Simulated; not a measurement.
**Ti2CrSe4: which magnetic order is lowest**

Aim: find out whether Ti2CrSe4 carries moments, and which collinear order costs least.

Main program and level: unnamed code; PBEsol with U = 3.5 eV on Cr d and U = 3 eV on Ti d; plane-wave spin-polarised DFT, collinear, default PAW files, self-consistent single point.

**1. Starting point**

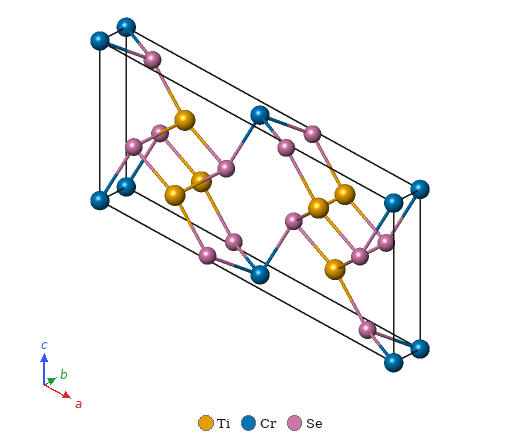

Start, viewed slightly off an axis; titanium orange, chromium blue, selenium pink. This picture shows the conventional cell, with its axes. Some periodic images of atoms are drawn too.

**2. Order 1, typed as ferro +++**

The first start has every moment pointing the same way.

input.yaml reads:

```yaml
crystal:
  lattice:
    - [6.7574599733, -1.79102229, 0.0]
    - [6.7574599733, 1.79102229, 0.0]
    - [-2.8058997101, 0.0, 5.7469103248]
  atoms:
    - { symbol: Ti, position: [0.2557, 0.2557, 0.29197333], spin: 1.0 }
    - { symbol: Ti, position: [0.7443, 0.7443, 0.70802667], spin: 1.0 }
    - { symbol: Cr, position: [0.0, 0.0, 0.0], spin: 3.0 }
    - { symbol: Se, position: [0.11486343, 0.11486343, 0.45194479] }
    - { symbol: Se, position: [0.88513657, 0.88513657, 0.54805521] }
    - { symbol: Se, position: [0.36603899, 0.36603899, 0.025959] }
    - { symbol: Se, position: [0.63396101, 0.63396101, 0.974041] }
magnetization:
  spin_polarized: true
kpoints:
  mp_grid: { grid: [8, 8, 6] }
hamiltonian:
  xc: pbesol
  hubbard:
    sites:
      - { species: Cr, l: d, u_eff: 3.5 }
      - { species: Ti, l: d, u_eff: 3.0 }
    projectors: ortho-atomic
scf:
  occupations: { method: fermi_dirac, width: 0.02 }
checkpoint:
  write: ground.run
  compress: false
  write_wavefunctions: false
  write_every: 100000
```

Launch:

```sh
$ dft run input.yaml --threads 4 --pin off --max-ram 8192MiB --backend cpu --events-out ev --progress --plain --runs-dir out
```

Numbers of over 12 decimals in the logs are rounded to 6 here.

Output:

```text
Engine: dft, x86_64-unknown-linux-gnu
Pseudopotentials: kind: paw
Pseudopotential: Ti, paw, valence charge 12, recommended cutoff 420 eV (normal), Ti.paw
Pseudopotential: Cr, paw, valence charge 14, recommended cutoff 420 eV (normal), Cr.paw
Pseudopotential: Se, paw, valence charge 16, recommended cutoff 420 eV (normal), Se.paw
Functional definition: PBEsol
  exchange = pbesol_x
  correlation = pbesol_c
Crystal: 7 atoms, lattice volume = 139.107 Å³
Basis set: ecut = 420 eV, 2687 PW (Γ)
Bands: 65, of which v1, the nominal top of the filled ones, is band 51 counted from 1 (50 counted from 0)
Symmetry: 4 space group operations
Space group: C2/m (ITA 12), of the structure as read, at distance tolerance 5.2e-5 Å
Magnetic group: BNS 12.58 (UNI 65), of the structure as read, at distance tolerance 5.2e-5 Å
k-points: 114 of 384
Non-local potential: Ti, projectors of the file, l = 0: 3, l = 1: 2, l = 2: 3, l = 3: 1
Non-local potential: Cr, projectors of the file, l = 0: 3, l = 1: 2, l = 2: 3, l = 3: 1
Non-local potential: Se, projectors of the file, l = 0: 2, l = 1: 2, l = 2: 3, l = 3: 1
PAW form: soft (Blöchl's): semilocal exchange-correlation on the pseudo side does not see the compensation charge
PAW frozen core: Ti, regenerated for the run's functional, and the local potential with it (the file was generated under x = pbe(κ = 0.804, μ = 0.219515), c = pbe(β = 0.066725))
PAW frozen core: Cr, regenerated for the run's functional, and the local potential with it (the file was generated under x = pbe(κ = 0.804, μ = 0.219515), c = pbe(β = 0.066725))
PAW frozen core: Se, regenerated for the run's functional, and the local potential with it (the file was generated under x = pbe(κ = 0.804, μ = 0.219515), c = pbe(β = 0.066725))
PAW one-centre angular grid: Ti, 590 points (default); XC on 64 Gauss nodes
PAW one-centre angular grid: Cr, 590 points (default); XC on 64 Gauss nodes
PAW one-centre angular grid: Se, 590 points (default); XC on 64 Gauss nodes
Initial density: superposition of atomic densities (chi_scale 0.1, normalization cell, long waves kept (reshape's long-wave potential 0.04 eV rms))
Starting moments: Σ|m| = 5 μB on 3 of 7 sites
Initial wavefunctions: pseudopotential atomic-orbital guess
Functional: x = pbesol(κ = 0.804, μ = 0.123457), c = pbesol(β = 0.046)
SCF iter   1: F=—  HF=-29996.267860 eV  |F-HF|=—  |Δ(HF+E_count)|=         —  Δρ=6.70e-2 (↑6.70e-2 ↓4.17e-2)  dr2=3.81e1  dr2_m=6.12e-1  M=6.042 μB ∫|m|=7.417 μB  β_m=1.00  ethr=3.10e-3  ⟨swp⟩=6.2  Hψ=48077  notcnv=0  defer=3
preconditioner: auto → Kerker (q_TF=auto, 2.591 Å⁻¹)  [metal: Δε(μ)=0.002 eV  Ē_g=7.143 eV  σ=0.020 eV  W_gap=0.03  n_scr=38 (ndim 8)  ℏωp=19.4 eV  f_vac=0.010  D(μ)=4.62/eV (n_scr^D=38)]
spin=Collinear: Kerker preconditioning applied to the charge; magnetization (m = ρ↑ − ρ↓) channel mixes plain (no charge-response kernel on spin).
SCF iter   2: F=—  HF=-29994.021698 eV  |F-HF|=—  |Δ(HF+E_count)|=    2.25e0  Δρ=2.58e-2 (↑2.58e-2 ↓1.87e-2)  dr2=5.55e0  dr2_m=1.89e-1  M=6.000 μB ∫|m|=7.411 μB  β_m=0.30  ethr=3.10e-3  ⟨swp⟩=3.0  Hψ=29648  notcnv=0  defer=1177
SCF iter   3: F=—  HF=-29993.700310 eV  |F-HF|=—  |Δ(HF+E_count)|=   3.21e-1  Δρ=1.53e-2 (↑1.53e-2 ↓1.33e-2)  dr2=2.94e0  dr2_m=5.78e-2  M=6.000 μB ∫|m|=7.349 μB  β_m=0.30  ethr=3.10e-3  ⟨swp⟩=2.5  Hψ=19328  notcnv=0  defer=1194
SCF iter   4: F=—  HF=-29993.388563 eV  |F-HF|=—  |Δ(HF+E_count)|=   3.12e-1  Δρ=1.20e-2 (↑1.20e-2 ↓7.24e-3)  dr2=7.15e-1  dr2_m=5.84e-2  M=6.000 μB ∫|m|=7.244 μB  β_m=0.30  ethr=2.88e-3  ⟨swp⟩=2.4  Hψ=18344  notcnv=0  defer=1189
SCF iter   5: F=—  HF=-29993.333763 eV  |F-HF|=—  |Δ(HF+E_count)|=   5.48e-2  Δρ=7.52e-3 (↑7.52e-3 ↓5.49e-3)  dr2=1.35e-1  dr2_m=3.72e-2  M=6.000 μB ∫|m|=7.236 μB  β_m=0.30  ethr=7.01e-4  ⟨swp⟩=2.6  Hψ=21613  notcnv=0  defer=1133
SCF iter   6: F=—  HF=-29993.380181 eV  |F-HF|=—  |Δ(HF+E_count)|=   4.64e-2  Δρ=5.10e-3 (↑4.03e-3 ↓5.10e-3)  dr2=1.33e-1  dr2_m=9.36e-3  M=6.000 μB ∫|m|=7.344 μB  β_m=0.30  ethr=1.32e-4  ⟨swp⟩=2.6  Hψ=20910  notcnv=0  defer=1129
SCF iter   7: F=—  HF=-29993.419635 eV  |F-HF|=—  |Δ(HF+E_count)|=   3.95e-2  Δρ=3.56e-3 (↑3.37e-3 ↓3.56e-3)  dr2=4.05e-2  dr2_m=8.77e-3  M=6.000 μB ∫|m|=7.334 μB  β_m=0.30  ethr=1.31e-4  ⟨swp⟩=2.6  Hψ=17387  notcnv=0  defer=1125
Mixer restart at iter 7: flushing history
spin-set hold released at iteration 7 (site moments contracting): the magnetisation degrees of freedom join the quasi-Newton model from the next iteration; the mixer history was flushed
SCF iter   8: F=—  HF=-29993.448285 eV  |F-HF|=—  |Δ(HF+E_count)|=   2.87e-2  Δρ=3.25e-3 (↑3.25e-3 ↓2.48e-3)  dr2=1.77e-2  dr2_m=6.94e-3  M=6.000 μB ∫|m|=7.328 μB  β_m=0.56  ethr=3.97e-5  ⟨swp⟩=2.4  Hψ=16129  notcnv=0  defer=1125
SCF iter   9: F=—  HF=-29993.531506 eV  |F-HF|=—  |Δ(HF+E_count)|=   8.32e-2  Δρ=4.40e-3 (↑4.40e-3 ↓5.28e-4)  dr2=2.70e-2  dr2_m=5.89e-3  M=6.000 μB ∫|m|=7.316 μB  β_m=0.82  ethr=1.74e-5  ⟨swp⟩=3.0  Hψ=25454  notcnv=0  defer=1126
[...]
SCF iter  17: F=—  HF=-29993.604712 eV  |F-HF|=—  |Δ(HF+E_count)|=   2.85e-6  Δρ=2.27e-5 (↑2.27e-5 ↓1.90e-5)  dr2=8.46e-6  dr2_m=5.09e-8  M=6.000 μB ∫|m|=7.127 μB  β_m=0.95  ethr=9.43e-8  ⟨swp⟩=2.0  Hψ=15272  notcnv=0  defer=1076
SCF iter  18: F=—  HF=-29993.604711 eV  |F-HF|=—  |Δ(HF+E_count)|=   5.96e-7  Δρ=3.93e-5 (↑3.93e-5 ↓8.75e-6)  dr2=5.00e-6  dr2_m=4.02e-7  M=6.000 μB ∫|m|=7.127 μB  β_m=0.85  ethr=8.30e-9  ⟨swp⟩=2.0  Hψ=24727  notcnv=0  defer=1076
SCF iter  19: F=—  HF=-29993.604711 eV  |F-HF|=—  |Δ(HF+E_count)|=   1.26e-7  Δρ=3.11e-5 (↑3.11e-5 ↓5.24e-6)  dr2=2.69e-6  dr2_m=2.49e-7  M=6.000 μB ∫|m|=7.128 μB  β_m=0.93  ethr=4.90e-9  ⟨swp⟩=2.0  Hψ=24655  notcnv=0  defer=1076
SCF iter  20: F=—  HF=-29993.604711 eV  |F-HF|=—  |Δ(HF+E_count)|=   1.18e-7  Δρ=6.36e-6 (↑6.36e-6 ↓2.08e-6)  dr2=1.12e-7  dr2_m=1.14e-8  M=6.000 μB ∫|m|=7.128 μB  β_m=0.96  ethr=2.64e-9  ⟨swp⟩=2.0  Hψ=22749  notcnv=0  defer=1076
SCF iter  21: F=-29993.604711 eV  HF=-29993.604711 eV  |F-HF|=3.54e-9  |Δ(HF+E_count)|=   3.35e-8  Δρ=2.30e-6 (↑2.30e-6 ↓1.26e-6)  dr2=3.19e-8  dr2_m=1.35e-9  M=6.000 μB ∫|m|=7.128 μB  ethr=9.80e-11  ⟨swp⟩=2.9  Hψ=28845  notcnv=0
SCF 1 converged in 21 iterations: F = -29993.604711 eV  dr2 = 3.19e-8
  greatest PAW one-centre occupation: 1.000 electrons in one spin orbital (limit 2), on the Cr atom at site 2 (counted from 0), in its partial waves of l = 0
Symmetry: 2 space group operations
k-points: 114 of 384 (time reversal used)
Initial density: read from a saved state, or passed on in memory by an earlier SCF of this step, an earlier step, the calling program or the single point that the run made first
Starting moments: Σ|m| = 5 μB on 3 of 7 sites; this step starts from the density that it was given
Initial wavefunctions: those read from a saved state, or passed on in memory by an earlier step or the calling program
iter 1 solved again at ethr=3.10e-11 eV; its pass at ethr=9.80e-7 eV (dr2=3.16e-8 eV) is discarded
SCF iter   1: F=—  HF=-29993.604711 eV  |F-HF|=—  |Δ(HF+E_count)|=         —  Δρ=2.31e-6 (↑2.31e-6 ↓1.25e-6)  dr2=3.16e-8  dr2_m=1.36e-9  M=6.000 μB ∫|m|=7.128 μB  ethr=3.10e-11  ⟨swp⟩=1.0  Hψ=64871  notcnv=0
preconditioner: auto → Kerker (q_TF=auto, 2.591 Å⁻¹)  [metal: Δε(μ)=0.016 eV  Ē_g=8.299 eV  σ=0.020 eV  W_gap=0.20  n_scr=38 (ndim 8)  ℏωp=19.4 eV  f_vac=0.023  D(μ)=1.28/eV (n_scr^D=6)]
spin=Collinear: Kerker preconditioning applied to the charge; magnetization (m = ρ↑ − ρ↓) channel mixes plain (no charge-response kernel on spin).
SCF iter   2: F=—  HF=-29993.604711 eV  |F-HF|=—  |Δ(HF+E_count)|=   2.00e-7  Δρ=5.94e-5 (↑5.94e-5 ↓2.41e-5)  dr2=1.89e-5  dr2_m=6.55e-7  M=6.000 μB ∫|m|=7.128 μB  ethr=9.80e-7  ⟨swp⟩=1.0  Hψ=40104  notcnv=0
SCF iter   3: F=—  HF=-29993.604711 eV  |F-HF|=—  |Δ(HF+E_count)|=   4.93e-7  Δρ=9.47e-6 (↑9.47e-6 ↓4.88e-6)  dr2=7.30e-7  dr2_m=1.86e-8  M=6.000 μB ∫|m|=7.128 μB  ethr=2.22e-8  ⟨swp⟩=1.0  Hψ=30552  notcnv=0
SCF iter   4: F=-29993.604711 eV  HF=-29993.604711 eV  |F-HF|=1.14e-8  |Δ(HF+E_count)|=   3.19e-7  Δρ=2.05e-6 (↑2.05e-6 ↓6.47e-7)  dr2=1.36e-8  dr2_m=1.08e-9  M=6.000 μB ∫|m|=7.128 μB  ethr=9.80e-11  ⟨swp⟩=1.0  Hψ=30552  notcnv=0
an SCF along what the orbitals of the run's state read of its open shells (or to have them read: on a GPU, or by another smearing), with 2 of the crystal's symmetry operations given up, reached no lower state that the run goes on to. This is no proof of a minimum
SCF converged after 21 iterations
Magnetization: 6.0000 μB (54.0000 up, 48.0000 down)
Absolute magnetization: 7.0906 μB (∫|ρ↑−ρ↓|, with the PAW one-centre terms)
Spin contamination: 0.2655 ħ² per cell (⟨S²⟩ above its minimum at these occupations)
Per-site moments (μB) at R_I (Å): [(0.951998, 1.041782), (0.951998, 1.041782), (3.607981, 1.073838), (-0.100673, 1.041782), (-0.100673, 1.041782), (-0.132498, 1.073838), (-0.132498, 1.073838)]
Free energy (F): -29993.604711 eV
Harris-Foulkes:  -29993.604711 eV  (|F-HF|=3.54e-9)
Internal energy: -29993.603033 eV  (E = F + TS)
E sigma→0 (E₀):  -29993.603872 eV
Entropy (-TS):   -0.001678 eV (-0.240 meV/atom)
Fermi energy:    11.269962 eV
--- Per-component energies (eV) ---
  E_band       = -1991.879999
  E_kinetic    = 1366.972926
  E_local      = -12725.596051  (includes V_loc(G=0)·N_el)
  E_nonlocal   = -2265.204367
  E_hartree    = 6082.818007
  E_xc         = -747.601409
  E_vxc        = -815.892716  (∫ρ·V_xc dr)
  E_hubbard    = 5.820361  (on-site DFT+U / exact-exchange correction)
  E_vhub       = -4.977242  (the Hubbard potential's part of the band-sum identity)
  E_paw        = -10687.680562  (= ΣΔE_a)
  E_vpaw       = 287.190382  (= ΣTr[D̂ρ^β])
  E_aug_tail   = -0.001775  (compensation charges beyond the density's cutoff)
  E_ewald      = -11027.602732
  E_core_change = 4.472570  (= ΣΔE_core)
  E_smearing   = -0.001678  (= −TS)
  E_closure    = -0.000000  (closes the sum)
  Σ components = -29993.604711   (vs F -29993.604711, Δ=0.00e0)
Occupation matrices written to <dir>
```

It took 2.3 min on 4 threads of Intel Xeon 6975P-C (Granite Rapids), shared host; peak memory 5.9 GiB; 8.7 min of CPU time.

Site moment by atom:

| atom | site moment (μB) |
| --- | --- |
| Ti1 | 0.95 |
| Ti2 | 0.95 |
| Cr3 | 3.61 |
| Se4 | -0.10 |
| Se5 | -0.10 |
| Se6 | -0.13 |
| Se7 | -0.13 |

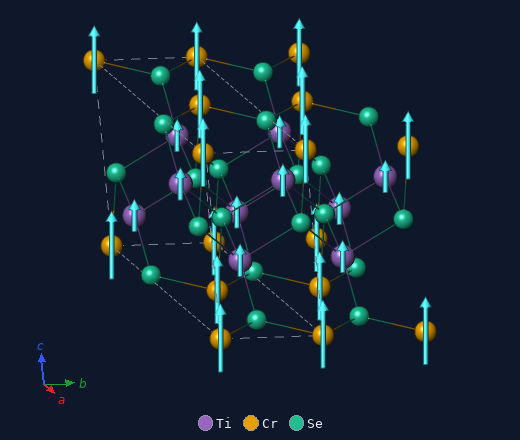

Site moment as arrows, the longest 3.61 μB. Up and down stand for the sign. Arrows give size and sign along the axis of quantisation, drawn up and down the page. Each arrow also spans its atom, so small moments look longer than they are. 1×2×1 conventional cells are drawn. Some periodic images of atoms are drawn too.

The run ends ferromagnetic, with moments up to 3.61 μB.

**3. Run 2 (ferri ++−)**

Now an order with opposed moments, at the same cutoff and smearing.

The shells start from the occupation matrices of the lowest run so far, in the hope that the orders share one orbital state.

input.yaml reads:

```yaml
crystal:
  lattice:
    - [6.7574599733, -1.79102229, 0.0]
    - [6.7574599733, 1.79102229, 0.0]
    - [-2.8058997101, 0.0, 5.7469103248]
  atoms:
    - { symbol: Ti, position: [0.2557, 0.2557, 0.29197333], spin: 1.0 }
    - { symbol: Ti, position: [0.7443, 0.7443, 0.70802667], spin: 1.0 }
    - { symbol: Cr, position: [0.0, 0.0, 0.0], spin: -3.0 }
    - { symbol: Se, position: [0.11486343, 0.11486343, 0.45194479] }
    - { symbol: Se, position: [0.88513657, 0.88513657, 0.54805521] }
    - { symbol: Se, position: [0.36603899, 0.36603899, 0.025959] }
    - { symbol: Se, position: [0.63396101, 0.63396101, 0.974041] }
magnetization:
  spin_polarized: true
kpoints:
  mp_grid: { grid: [8, 8, 6] }
hamiltonian:
  xc: pbesol
  hubbard:
    occupation_matrices:
      a0_more:
        matrix:
          - [0.8073, 0.1609, 0.0, -0.082, 0.0]
          - [0.1609, 0.2828, 0.0, 0.0543, 0.0]
          - [0.0, 0.0, 0.2821, 0.0, -0.0662]
          - [-0.082, 0.0543, 0.0, 0.2469, 0.0]
          - [0.0, 0.0, -0.0662, 0.0, 0.3717]
      a0_less:
        matrix:
          - [0.0686, -0.023, 0.0, -0.0195, 0.0]
          - [-0.023, 0.1623, 0.0, 0.0743, 0.0]
          - [0.0, 0.0, 0.2138, 0.0, -0.0727]
          - [-0.0195, 0.0743, 0.0, 0.1601, 0.0]
          - [0.0, 0.0, -0.0727, 0.0, 0.1212]
      a1_more:
        matrix:
          - [0.8073, 0.1609, 0.0, -0.082, 0.0]
          - [0.1609, 0.2828, 0.0, 0.0543, 0.0]
          - [0.0, 0.0, 0.2821, 0.0, -0.0662]
          - [-0.082, 0.0543, 0.0, 0.2469, 0.0]
          - [0.0, 0.0, -0.0662, 0.0, 0.3717]
      a1_less:
        matrix:
          - [0.0686, -0.023, 0.0, -0.0195, 0.0]
          - [-0.023, 0.1623, 0.0, 0.0743, 0.0]
          - [0.0, 0.0, 0.2138, 0.0, -0.0727]
          - [-0.0195, 0.0743, 0.0, 0.1601, 0.0]
          - [0.0, 0.0, -0.0727, 0.0, 0.1212]
      a2_more:
        matrix:
          - [0.8535, 0.0312, 0.0, -0.0019, 0.0]
          - [0.0312, 0.9634, 0.0, 0.0102, 0.0]
          - [0.0, 0.0, 0.9815, 0.0, -0.038]
          - [-0.0019, 0.0102, 0.0, 0.9816, 0.0]
          - [0.0, 0.0, -0.038, 0.0, 0.6526]
      a2_less:
        matrix:
          - [0.1281, -0.0171, 0.0, -0.0023, 0.0]
          - [-0.0171, 0.0459, 0.0, -0.0091, 0.0]
          - [0.0, 0.0, 0.0344, 0.0, 0.0089]
          - [-0.0023, -0.0091, 0.0, 0.046, 0.0]
          - [0.0, 0.0, 0.0089, 0.0, 0.1515]
    sites:
      - { site: 0, l: d, u_eff: 3.0, starting_ns: [{ spin: up, occupation_matrix: a0_more }, { spin: down, occupation_matrix: a0_less }] }
      - { site: 1, l: d, u_eff: 3.0, starting_ns: [{ spin: up, occupation_matrix: a1_more }, { spin: down, occupation_matrix: a1_less }] }
      - { site: 2, l: d, u_eff: 3.5, starting_ns: [{ spin: up, occupation_matrix: a2_less }, { spin: down, occupation_matrix: a2_more }] }
    projectors: ortho-atomic
scf:
  occupations: { method: fermi_dirac, width: 0.02 }
  lower_state_search: "off"
checkpoint:
  write: ground.run
  compress: false
  write_wavefunctions: false
  write_every: 100000
```

Output:

```text
[...]
Crystal: 7 atoms, lattice volume = 139.107 Å³
Basis set: ecut = 420 eV, 2687 PW (Γ)
Bands: 65, of which v1, the nominal top of the filled ones, is band 51 counted from 1 (50 counted from 0)
Symmetry: 4 space group operations
[...]
k-points: 114 of 384
[...]
Starting moments: Σ|m| = 5 μB on 3 of 7 sites
[...]
SCF iter   1: F=—  HF=-29997.452899 eV  |F-HF|=—  |Δ(HF+E_count)|=         —  Δρ=7.01e-2 (↑7.01e-2 ↓4.99e-2)  dr2=4.47e1  dr2_m=6.58e-1  M=-0.882 μB ∫|m|=6.939 μB  β_m=1.00  ethr=3.10e-3  ⟨swp⟩=5.3  Hψ=47010  notcnv=0  defer=265
[...]
SCF iter  20: F=-29993.366462 eV  HF=-29993.366462 eV  |F-HF|=1.23e-8  |Δ(HF+E_count)|=   3.25e-9  Δρ=1.54e-6 (↑1.30e-6 ↓1.54e-6)  dr2=1.63e-8  dr2_m=3.91e-10  M=-2.000 μB ∫|m|=6.144 μB  ethr=9.80e-11  ⟨swp⟩=3.0  Hψ=31399  notcnv=0
SCF 1 converged in 20 iterations: F = -29993.366462 eV  dr2 = 1.63e-8
[...]
SCF converged after 20 iterations
Magnetization: -2.0000 μB (50.0000 up, 52.0000 down)
Absolute magnetization: 6.1361 μB (∫|ρ↑−ρ↓|, with the PAW one-centre terms)
[...]
Per-site moments (μB) at R_I (Å): [(0.736919, 1.041782), (0.736919, 1.041782), (-3.550698, 1.073838), (-0.012122, 1.041782), (-0.012122, 1.041782), (0.061831, 1.073838), (0.061831, 1.073838)]
Free energy (F): -29993.366462 eV
[...]
Internal energy: -29993.365293 eV  (E = F + TS)
E sigma→0 (E₀):  -29993.365877 eV
Entropy (-TS):   -0.001169 eV (-0.167 meV/atom)
Fermi energy:    11.225592 eV
[...]
--- Specified on-site occupations, and those of the state reported ---
  electrons in the specified blocks: 10.2721 specified, 10.2106 found
  site 1 (l=d) ↑: largest change of an orbital's occupation 0.1447; electrons 1.9908 specified, 1.8196 found; spectral distance 0.1275
[...]
site 2 (l=d) ↓: largest change of an orbital's occupation 0.1211; electrons 4.4326 specified, 4.3832 found; spectral distance 0.1385
[...]
Occupation matrices written to <dir>
```

The job ended after 34 s (4 threads; peak memory 2 GiB; 2.1 min of CPU time).

Site moment by atom:

| atom | site moment (μB) |
| --- | --- |
| Ti1 | 0.74 |
| Ti2 | 0.74 |
| Cr3 | -3.55 |
| Se4 | -0.01 |
| Se5 | -0.01 |
| Se6 | 0.06 |
| Se7 | 0.06 |

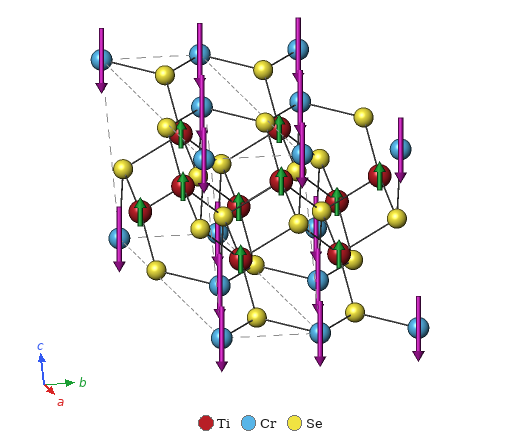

Site moment as arrows, the longest 3.55 μB. Up and down stand for the sign. Arrows give size and sign along the axis of quantisation, drawn up and down the page. Each arrow also spans its atom, so small moments look longer than they are. The two directions have two colours. 1×2×1 conventional cells are drawn. Some periodic images of atoms are drawn too.

The run ends ferrimagnetic, with moments up to 3.55 μB, 34.0 meV an atom above the first run in free energy.

[end of part 1 of 2]

[Logs and program files are shortened in this print: banners, set-up blocks, solver, clock and traceback lines can be left out without a mark of their own.]

[Logs are printed without paths, hosts, clocks, repeated set-up lines and the standing remarks that a program may print on its own settings, such as how far it seeks lower states.]

[Hosts, paths, dates, database ids (printed as entryN), source tags and the programs' standing remarks are cut or masked in the printed files.]

[Where a cell is said to come from a database of computed structures, the database is the Materials Project.]
